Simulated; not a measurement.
**Run report: Zr₂N, single-point calculation**

Zr₂N (P1, 6 atoms in the cell), computed with DFT r2SCAN, scalar-relativistic, plane waves, PAW, no spin polarisation.

The structure derives from a Materials Project entry. It belongs to a series of runs on one base structure; here: all Zr atoms moved 0.2 A in one direction. Figures and captions count atoms from 1; the log counts them from 0 in places.

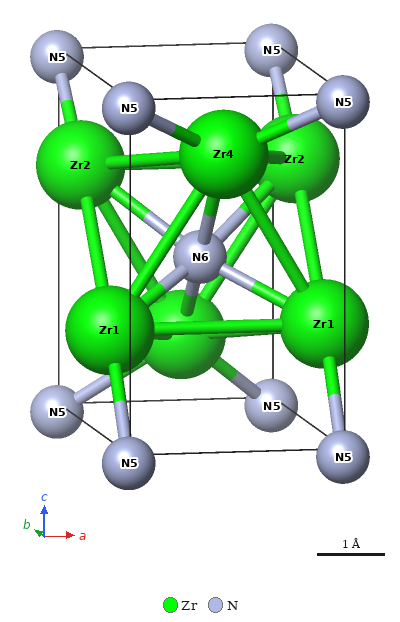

Fig. 1: The input geometry (ball-and-stick view of the cell of the calculation, set on other vectors, seen slightly off an axis; atoms are numbered from 1 in the order of the input). An atom can appear more than once, as a periodic image. Near neighbours in the periodic cell (some may lie outside the picture): Zr has 3 N at 2.10 to 2.45 Å and 11 Zr at 3.12 to 3.30 Å; N has 6 Zr at 2.10 to 2.45 Å.

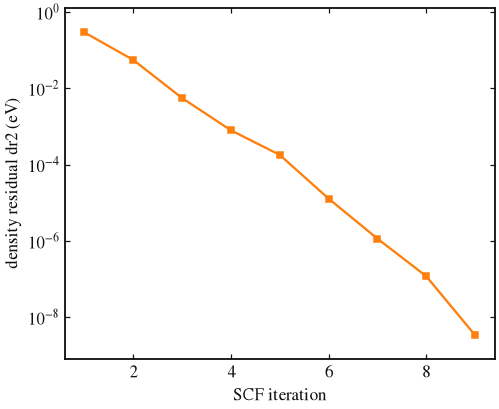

Fig. 2: Convergence of the self-consistent field: density residual dr2 against the SCF iteration. The residual falls at every step.

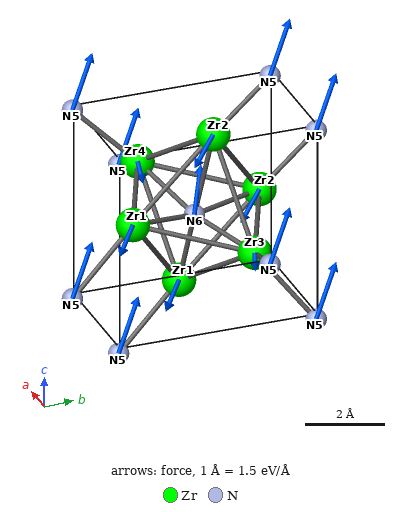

Fig. 3: Forces on the atoms as blue arrows (ball-and-stick view of the cell of the calculation, set on other vectors, seen at an oblique angle; atoms are numbered from 1 in the order of the input). The largest act on N5 (2.33 eV/Å); N6 (1.95 eV/Å); Zr2 (1.49 eV/Å); Zr1 (1.35 eV/Å), among others. The geometry is not a stationary point of this energy.

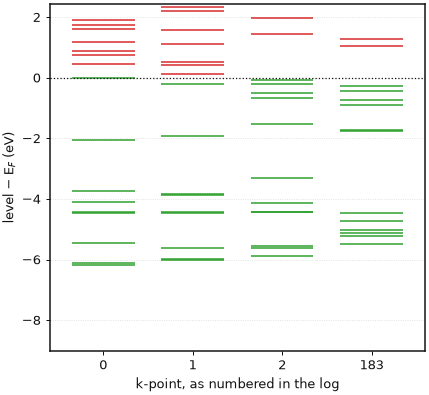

Fig. 4: Kohn–Sham levels near the Fermi level (dotted) at the few k-points that the log prints; levels within 0.02 eV of each other stand side by side. The system is metallic on the full mesh.

The input and output of the run follow.

Input file:
```yaml
crystal:
  lattice:
    - [5.4170524518, 0.0, 0.0]
    - [0.0, 5.4170524518, 0.0]
    - [0.0, 0.0, 3.3004444798]
  atoms:
    - { symbol: Zr, position: [0.3010114029, 0.307574281, 0.005369308] }
    - { symbol: Zr, position: [0.7078672387, 0.7144301168, 0.005369308] }
    - { symbol: Zr, position: [0.8010114029, 0.2144301168, 0.505369308] }
    - { symbol: Zr, position: [0.2078672387, 0.807574281, 0.505369308] }
    - { symbol: "N", position: [-0.0088786417, -0.0220043978, -0.0107386159] }
    - { symbol: "N", position: [0.4911213583, 0.4779956022, 0.4892613841] }
basis:
  ecutwfc: 500
kpoints:
  mp_grid: { grid: [6, 6, 10] }
hamiltonian:
  xc: r2scan
scf:
  occupations: { method: gaussian, width: 0.15 }
output:
  forces: true
  stress: true
  eigenvalues: true
```

Command:
```bash
dft run input.yaml --threads 2 --pin off --max-ram 5120MiB --backend cpu --events-out ev --progress --plain --runs-dir out
```

The program's output:
```
Engine: dft, x86_64-unknown-linux-gnu
Pseudopotentials: kind: paw
Pseudopotential: Zr, paw, valence charge 12, recommended cutoff 500 eV (meta_gga), Zr.paw
Pseudopotential: N, paw, valence charge 5, recommended cutoff 500 eV (meta_gga), N.paw
Functional definition: r2SCAN
  parameter k0 = 0.174
  parameter k1 = 0.065
  parameter a1 = 4.9479
  exchange = r2scan_x(k0 = k0, k1 = k1, a1 = a1)
  correlation = r2scan_c
Crystal: 6 atoms, lattice volume = 96.850 Å³
Basis set: ecut = 500 eV, 2457 PW (Γ), exchange–correlation on 160×160×100 points (64 copies of the dense FFT grid, shifted against one another)
Bands: 35, of which v1, the nominal top of the filled ones, is band 29 counted from 1 (28 counted from 0)
Symmetry: 1 space group operations
Space group: P1 (ITA 1), of the structure as read, at distance tolerance 4.6e-5 Å
k-points: 184 of 360 (time reversal used)
Non-local potential: Zr, projectors of the file, l = 0: 3, l = 1: 2, l = 2: 2, l = 3: 2
Non-local potential: N, projectors of the file, l = 0: 2, l = 1: 2, l = 2: 1
PAW form: soft (Blöchl's): semilocal exchange-correlation on the pseudo side does not see the compensation charge
PAW frozen core: Zr, regenerated for the run's functional (the file was generated under x = pbe(κ = 0.804, μ = 0.2195149727645171), c = pbe(β = 0.06672455060314922))
PAW frozen core: N, regenerated for the run's functional (the file was generated under x = pbe(κ = 0.804, μ = 0.2195149727645171), c = pbe(β = 0.06672455060314922))
PAW one-centre angular grid: Zr, 590 points (default); XC on 160 Gauss nodes
PAW one-centre angular grid: N, 302 points (default); XC on 160 Gauss nodes
Initial density: superposition of atomic densities (neutral atoms: chi_scale 0, normalization atom), corrected by the library's trained network
Initial wavefunctions: pseudopotential atomic-orbital guess
Functional: x = r2scan, c = r2scan; τ floored in thin density (d = 2e-4 eV/Å³)
SCF iter   1: F=—  HF=-17557.472567 eV  |F-HF|=—  |Δ(HF+E_count)|=         —  Δρ=1.53e-2  dr2=2.92e-1  dr2_τ=2.87e-1  ethr=1.77e-3  ⟨swp⟩=4.6  Hψ=25715  notcnv=0
preconditioner: auto → Kerker (q_TF=auto, 2.505 Å⁻¹)  [metal: Δε(μ)=0.023 eV  Ē_g=7.247 eV  σ=0.150 eV  W_gap=0.09  n_scr=22 (ndim 8)  ℏωp=19.2 eV  f_vac=0.000  D(μ)=2.61/eV (n_scr^D=10)]
SCF iter   2: F=—  HF=-17557.643908 eV  |F-HF|=—  |Δ(HF+E_count)|=   1.71e-1  Δρ=7.70e-3  dr2=5.57e-2  dr2_τ=4.88e-3  ethr=5.03e-4  ⟨swp⟩=2.0  Hψ=11231  notcnv=0  defer=177
SCF iter   3: F=—  HF=-17557.642754 eV  |F-HF|=—  |Δ(HF+E_count)|=   1.15e-3  Δρ=2.75e-3  dr2=5.57e-3  dr2_τ=3.73e-4  ethr=9.61e-5  ⟨swp⟩=2.0  Hψ=8510  notcnv=0  defer=177
SCF iter   4: F=—  HF=-17557.643843 eV  |F-HF|=—  |Δ(HF+E_count)|=   1.09e-3  Δρ=8.32e-4  dr2=7.94e-4  dr2_τ=5.32e-5  ethr=9.61e-6  ⟨swp⟩=2.3  Hψ=9401  notcnv=0  defer=177
SCF iter   5: F=—  HF=-17557.643907 eV  |F-HF|=—  |Δ(HF+E_count)|=   6.38e-5  Δρ=3.56e-4  dr2=1.80e-4  dr2_τ=1.20e-5  ethr=1.37e-6  ⟨swp⟩=2.0  Hψ=8779  notcnv=0  defer=177
SCF iter   6: F=—  HF=-17557.643873 eV  |F-HF|=—  |Δ(HF+E_count)|=   3.35e-5  Δρ=9.05e-5  dr2=1.29e-5  dr2_τ=4.10e-7  ethr=3.10e-7  ⟨swp⟩=2.0  Hψ=8000  notcnv=0  defer=177
SCF iter   7: F=—  HF=-17557.643870 eV  |F-HF|=—  |Δ(HF+E_count)|=   3.34e-6  Δρ=3.32e-5  dr2=1.15e-6  dr2_τ=1.90e-7  ethr=2.22e-8  ⟨swp⟩=2.0  Hψ=9468  notcnv=0  defer=177
SCF iter   8: F=—  HF=-17557.643870 eV  |F-HF|=—  |Δ(HF+E_count)|=   1.31e-7  Δρ=8.96e-6  dr2=1.19e-7  dr2_τ=7.88e-9  ethr=1.98e-9  ⟨swp⟩=2.0  Hψ=9201  notcnv=0  defer=177
SCF iter   9: F=-17557.643870 eV  HF=-17557.643870 eV  |F-HF|=8.69e-10  |Δ(HF+E_count)|=   6.61e-9  Δρ=1.67e-6  dr2=3.39e-9  dr2_τ=5.08e-10  ethr=1.72e-10  ⟨swp⟩=9.4  Hψ=22974  notcnv=0
SCF 1 converged in 9 iterations: F = -17557.643870 eV  dr2 = 3.39e-9
  greatest PAW one-centre occupation: 0.990 electrons in one spin orbital (limit 2), on the Zr atom at site 2 (counted from 0), in its partial waves of l = 1
SCF converged after 9 iterations
Free energy (F): -17557.643870 eV
Harris-Foulkes:  -17557.643870 eV  (|F-HF|=8.69e-10)
Internal energy: -17557.614518 eV  (E = F + TS)
E sigma→0 (E₀):  -17557.629194 eV
Entropy (-TS):   -0.029352 eV (-4.892 meV/atom)
Fermi energy:    15.040372 eV
--- Per-component energies (eV) ---
  E_band       = -332.292238
  E_kinetic    = 1599.547389
  E_local      = -2748.896505  (includes V_loc(G=0)·N_el)
  E_nonlocal   = 403.649543
  E_hartree    = 866.595416
  E_xc         = -746.118664
  E_vxc        = -1018.632267  (∫ρ·V_xc dr)
  E_paw        = -12139.965867  (= ΣΔE_a)
  E_vpaw       = -360.514932  (= ΣTr[D̂ρ^β])
  E_aug_tail   = 0.000077  (compensation charges beyond the density's cutoff)
  E_vtau       = 59.363735  (kinetic-family band-sum trace: ∫τ·v_τ [+ j·A + Jᵃ·Aᵃ] dr)
  E_ewald      = -4791.707811
  E_core_change = -0.718096  (= ΣΔE_core)
  E_smearing   = -0.029352  (= −TS)
  E_closure    = -0.000000  (closes the sum)
  Σ components = -17557.643870   (vs F -17557.643870, Δ=0.00e0)
--- Forces (eV/Å), atoms counted from 1 ---
  atom   1  Zr    -0.73617018    -1.02253167    -0.47135873
  atom   2  Zr    -0.88430303    -1.16397574    -0.29242787
  atom   3  Zr    -0.10420405    -0.63965993    -0.31819341
  atom   4  Zr     0.07585820    -0.81074594    -0.37875801
  atom   5  N      1.08004671     1.94557659     0.68315484
  atom   6  N      0.56882255     1.69138042     0.77758856
  max |Σ_I F_I| component: 5.02e-5 eV/Å
--- Stress (GPa, compression-positive) ---
        2.942799       0.826607       0.198033
        0.826607       1.516620       0.434857
        0.198033       0.434857       2.261129
  P = ⅓ Tr σ = 2.2402 GPa (22.402 kbar)
--- Band table (eV; the first three rows and the last of 184) ---
  k-point 0: bands = ["-35.4513", "-35.3280", "-35.2737", "-35.2365", "-13.7110", "-13.0818", "-13.0168", "-12.9835", "-12.7380", "-12.5713", "-12.4841", "-12.4480", "-12.3474", "-12.3261", "-12.3239", "-12.2952", "-1.3162", "0.1781", "8.8631", "8.9119", "9.5766", "10.5626", "10.6001", "10.9332", "11.2928", "12.9792", "15.0206", "15.4876", "15.7878", "15.9123", "16.2343", "16.6356", "16.7831", "16.9387", "17.5337"]
  k-point 1: bands = ["-35.4427", "-35.3244", "-35.2700", "-35.2376", "-13.6814", "-13.0593", "-12.9966", "-12.9634", "-12.7756", "-12.5910", "-12.5325", "-12.5006", "-12.3879", "-12.3533", "-12.3340", "-12.3103", "-1.2525", "0.1622", "9.0142", "9.0579", "9.4283", "10.5800", "10.6018", "11.1696", "11.1906", "13.1252", "14.8347", "15.1527", "15.4519", "15.5744", "16.1460", "16.6068", "17.2311", "17.3659", "17.7505"]
  k-point 2: bands = ["-35.4190", "-35.3149", "-35.2604", "-35.2417", "-13.5988", "-12.9949", "-12.9401", "-12.9066", "-12.8664", "-12.6823", "-12.6468", "-12.6192", "-12.5305", "-12.3847", "-12.3663", "-12.3547", "-1.0853", "0.1031", "9.1563", "9.4128", "9.4773", "10.5931", "10.6151", "10.9005", "11.7202", "13.5102", "14.3571", "14.5236", "14.8236", "14.9716", "16.4742", "17.0225", "17.5519", "17.6907", "17.7456"]
  k-point 183: bands = ["-35.3278", "-35.2941", "-35.2729", "-35.2389", "-13.5417", "-13.4784", "-13.1864", "-13.1833", "-12.6207", "-12.6108", "-12.5987", "-12.5972", "-12.5746", "-12.5409", "-12.4388", "-12.4128", "-0.5819", "-0.3842", "9.5501", "9.8078", "9.9089", "10.0197", "10.3180", "10.5894", "13.2891", "13.3133", "14.1312", "14.3185", "14.6149", "14.7830", "16.0991", "16.3057", "17.6097", "17.7359", "18.9276"]
```

Results in brief:

| quantity | value |
| --- | --- |
| outcome | converged |
| space group (tolerance 0.01 Å) | P1 (1) |
| electrons treated | 58 |
| free energy | −17557.6439 eV |
| Fermi energy | 15.040 eV |
| gap on the k-point mesh | none (metallic) |
| pressure | 2.24 GPa |
| largest force (length of the vector) | 2.328 eV/Å |
| hardware | 2 threads of Intel Xeon (Granite Rapids), 32 GiB of memory available, shared host |
| wall time | 31 s (CPU time 61 s) |
| peak memory | 0.93 GiB |
